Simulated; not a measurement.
Run report: BN, single-point calculation

System: BN (R3m, 2 atoms in the cell).
Method: DFT LDA, scalar-relativistic, plane waves, PAW, PAW set soft_1, no spin polarisation.

The structure derives from a Materials Project entry. Figures and captions count atoms from 1; the log counts them from 0 in places.

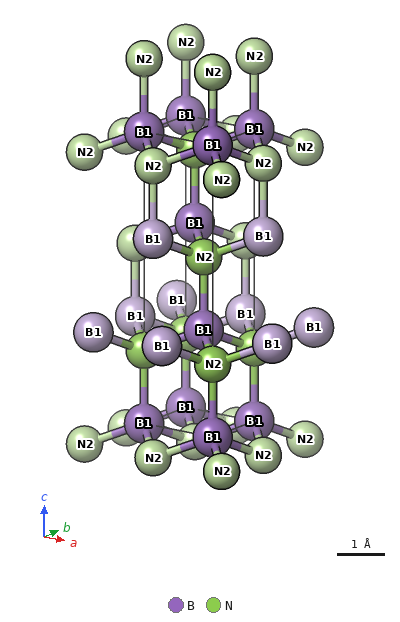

Fig. 1: The input geometry (ball-and-stick view of the cell 3 times as large as that of the calculation, set on its symmetry axes, seen slightly off an axis; neighbours outside the cell are drawn fainter; atoms are numbered from 1 in the order of the input). Near neighbours in the crystal (not all of them lie inside the picture): B has 4 N at 1.48 to 1.59 Å; N has 4 B at 1.48 to 1.59 Å.

## The input
```yaml
crystal:
  lattice:
    - [0.0, 1.6948524852, 1.6948524852]
    - [1.6948524852, 0.0, 1.6948524852]
    - [1.7894252538, 1.7894252538, -0.0945727687]
  atoms:
    - { symbol: B, position: [0.0, 0.0, 0.0] }
    - { symbol: "N", position: [0.75, 0.75, 0.75] }
basis:
  ecutwfc: 520.0
kpoints:
  mp_grid: { grid: [12, 12, 12] }
hamiltonian:
  xc: lda
  pseudopotentials: { kind: paw, paw: { folder: soft_1 } }
scf:
  occupations: { method: gaussian, width: 0.05 }
output:
  forces: true
  stress: true
  eigenvalues: true
  write_density: true
  write_potential: true
  elf: true
  volumetric_format: npy
```

Command:
```bash
dft run input.yaml --threads 1 --pin off --max-ram 2048MiB --backend cpu --events-out ev --progress --plain --runs-dir out
```

## Log
```
Warning: [file] the record states the generating functional pbe (its physics header spells it `PBE`), which answers neither for hamiltonian.xc's functional nor for the lda family's — results may be inconsistent (PPs are generated against a specific XC)
Warning: [file] the record states the generating functional pbe (its physics header spells it `PBE`), which answers neither for hamiltonian.xc's functional nor for the lda family's — results may be inconsistent (PPs are generated against a specific XC)
Engine: dft, aarch64-unknown-linux-gnu
Pseudopotentials: kind: paw
Pseudopotential: B, paw, valence charge 3, recommended cutoff 420 eV (normal), [file]
Pseudopotential: N, paw, valence charge 5, recommended cutoff 420 eV (normal), [file]
Functional definition: SPW92
  exchange = slater_x
  correlation = pw_c
Crystal: 2 atoms, lattice volume = 10.552 Å³
Basis set: ecut = 520 eV, 295 PW (Γ)
Bands: 8, of which v1, the nominal top of the filled ones, is band 4 counted from 1 (3 counted from 0)
Symmetry: 6 space group operations
Space group: R3m (ITA 160), of the structure as read, at distance tolerance 2.2e-5 Å
k-points: 189 of 1728 (time reversal used)
Non-local potential: B, projectors of the file, l = 0: 2, l = 1: 2, l = 2: 1
Non-local potential: N, projectors of the file, l = 0: 2, l = 1: 2, l = 2: 1
PAW form: soft (Blöchl's): semilocal exchange-correlation on the pseudo side does not see the compensation charge
PAW frozen core: B, regenerated for the run's functional, and the local potential with it (the file was generated under x = pbe(κ = 0.804, μ = 0.2195149727645171), c = pbe(β = 0.06672455060314922))
PAW frozen core: N, regenerated for the run's functional, and the local potential with it (the file was generated under x = pbe(κ = 0.804, μ = 0.2195149727645171), c = pbe(β = 0.06672455060314922))
PAW one-centre angular grid: B, 110 points (default); XC on 64 Gauss nodes
PAW one-centre angular grid: N, 110 points (default); XC on 64 Gauss nodes
Initial density: superposition of atomic densities (chi_scale 0.1, normalization cell, long waves kept (reshape's long-wave potential 0.00 eV rms))
Initial wavefunctions: pseudopotential atomic-orbital guess
Functional: x = slater, c = lda
SCF iter   1: F=—  HF=-527.179982 eV  |F-HF|=—  |Δ(HF+E_count)|=         —  Δρ=1.73e-1  dr2=2.44e0  ethr=3.10e-3  ⟨swp⟩=4.3  Hψ=9690  notcnv=0
preconditioner: auto → none  [insulator: Δε(μ)=5.953 eV  Ē_g=21.939 eV  σ=0.050 eV  W_gap=1.00  n_scr=0 (ndim 8)  ℏωp=32.3 eV  f_vac=0.000  D(μ)=0.00/eV (n_scr^D=0)  ε∞_Penn≈3.2]
SCF iter   2: F=—  HF=-526.300167 eV  |F-HF|=—  |Δ(HF+E_count)|=   8.80e-1  Δρ=6.91e-2  dr2=2.77e-1  ethr=3.10e-3  ⟨swp⟩=2.1  Hψ=4503  notcnv=0
SCF iter   3: F=—  HF=-526.217378 eV  |F-HF|=—  |Δ(HF+E_count)|=   8.28e-2  Δρ=2.32e-2  dr2=3.27e-2  ethr=3.10e-3  ⟨swp⟩=2.9  Hψ=3046  notcnv=0
SCF iter   4: F=—  HF=-526.207605 eV  |F-HF|=—  |Δ(HF+E_count)|=   9.77e-3  Δρ=3.07e-3  dr2=3.07e-4  ethr=4.09e-4  ⟨swp⟩=3.1  Hψ=3034  notcnv=0
SCF iter   5: F=—  HF=-526.207605 eV  |F-HF|=—  |Δ(HF+E_count)|=   8.59e-7  Δρ=1.80e-4  dr2=1.12e-6  ethr=3.84e-6  ⟨swp⟩=1.4  Hψ=1703  notcnv=0
SCF iter   6: F=—  HF=-526.207606 eV  |F-HF|=—  |Δ(HF+E_count)|=   4.48e-7  Δρ=2.47e-5  dr2=1.59e-8  ethr=1.25e-9  ⟨swp⟩=9.1  Hψ=10432  notcnv=0
SCF iter   7: F=-526.207606 eV  HF=-526.207606 eV  |F-HF|=8.47e-11  |Δ(HF+E_count)|=   2.77e-9  Δρ=1.76e-6  dr2=1.53e-10  ethr=1.98e-10  ⟨swp⟩=4.6  Hψ=6952  notcnv=0
SCF 1 converged in 7 iterations: F = -526.207606 eV  dr2 = 1.53e-10
  greatest PAW one-centre occupation: 0.794 electrons in one spin orbital (limit 2), on the N atom at site 1 (counted from 0), in its partial waves of l = 0
```

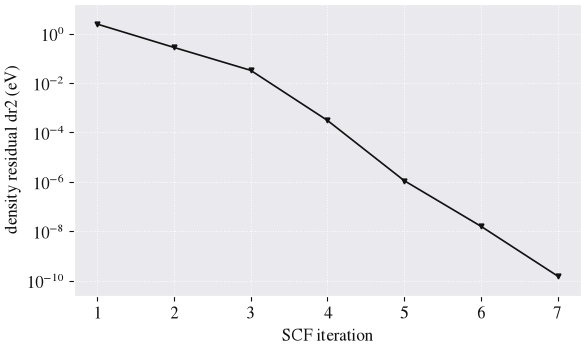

Fig. 2: Convergence of the self-consistent field: density residual dr2 against the SCF iteration. The residual falls at every step.

```
SCF converged after 7 iterations
Free energy (F): -526.207606 eV
Harris-Foulkes:  -526.207606 eV  (|F-HF|=8.47e-11)
Internal energy: -526.207606 eV  (E = F + TS)
E sigma→0 (E₀):  -526.207606 eV
Fermi energy:    15.060871 eV
--- Per-component energies (eV) ---
  E_band       = 35.174632
  E_kinetic    = 190.375671
  E_local      = -149.696475  (includes V_loc(G=0)·N_el)
  E_nonlocal   = 44.846537
  E_hartree    = 46.158415
  E_xc         = -94.090074
  E_vxc        = -116.871813  (∫ρ·V_xc dr)
  E_paw        = -192.411167  (= ΣΔE_a)
  E_vpaw       = -25.796134  (= ΣTr[D̂ρ^β])
  E_aug_tail   = -0.000051  (compensation charges beyond the density's cutoff)
  E_ewald      = -371.516341
  E_core_change = 0.125878  (= ΣΔE_core)
  E_smearing   = -0.000000  (= −TS)
  E_closure    = -0.000000  (closes the sum)
  Σ components = -526.207606   (vs F -526.207606, Δ=0.00e0)
--- Forces (eV/Å), atoms counted from 1 ---
  atom   1  B      0.19266820     0.19266820    -0.19266820
  atom   2  N     -0.19266820    -0.19266820     0.19266820
  max |Σ_I F_I| component: 3.82e-9 eV/Å
--- Stress (GPa, compression-positive) ---
       42.728612     -30.417561      30.417561
      -30.417561      42.728612      30.417561
       30.417561      30.417561      42.728612
  P = ⅓ Tr σ = 42.7286 GPa (427.286 kbar)
--- Band table (eV; the first three rows and the last of 189) ---
  k-point 0: bands = ["-8.6216", "12.3924", "12.9908", "12.9908", "19.7813", "22.8583", "22.8583", "25.9616"]
  k-point 1: bands = ["-8.4577", "11.1943", "12.8466", "12.8466", "20.8366", "23.0857", "23.0857", "26.1081"]
  k-point 2: bands = ["-7.9722", "8.7489", "12.4860", "12.4860", "22.7831", "23.6302", "23.6302", "26.5406"]
  k-point 188: bands = ["-2.2046", "3.1021", "5.7182", "7.8660", "21.9532", "24.1642", "30.5034", "31.2126"]
```

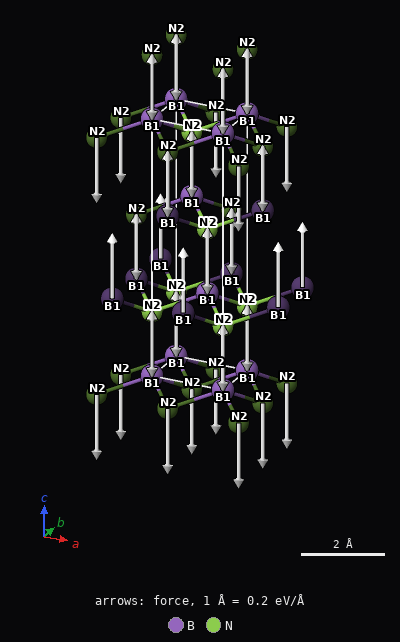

Fig. 3: Forces on the atoms as white arrows (ball-and-stick view of the cell 3 times as large as that of the calculation, set on its symmetry axes, seen slightly off an axis; neighbours outside the cell are drawn fainter; atoms are numbered from 1 in the order of the input). The largest act on N2 (0.33 eV/Å); B1 (0.33 eV/Å). The geometry is not a stationary point of this energy.

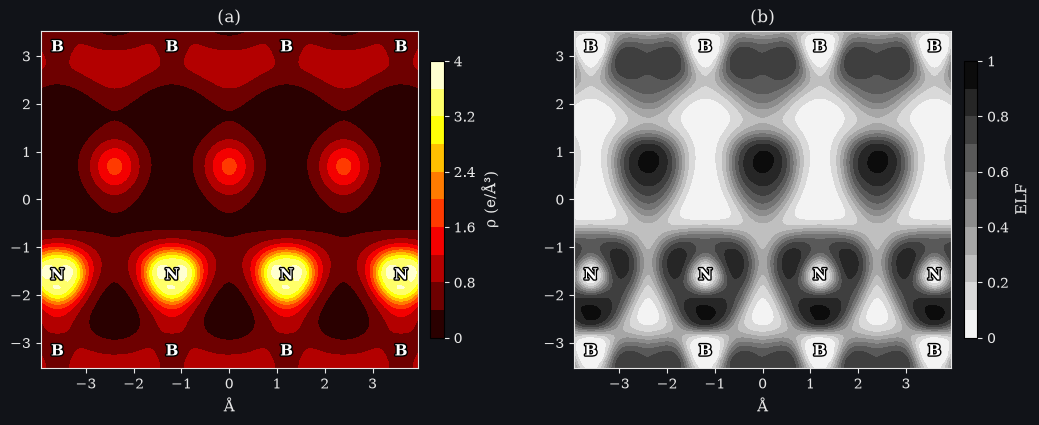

Fig. 4: (a) valence electron density; (b) ELF on the (100) plane of the conventional cell. Atoms in the plane: B and N. Away from the nuclei the density in this plane falls to 0.11 e/Å³ at its lowest. In a PAW calculation such maps are meaningful between the atoms, not at the nuclei.

## Results in brief

```csv
quantity,value
outcome,converged
space group (tolerance 0.01 Å),R3m (160)
electrons treated,8
free energy,−526.2076 eV
Fermi energy,15.061 eV
gap on the k-point mesh,4.14 eV
pressure,42.73 GPa
largest force (length of the vector),0.334 eV/Å
hardware,"1 thread of Arm Neoverse N1, 98 GiB of memory available, shared host"
wall time,6.5 s
peak memory,0.28 GiB
```

## Notes

Warnings of the run: the PAW datasets were made with another functional. The cell is under a pressure of 43 GPa at this level, so it is not at its equilibrium volume.
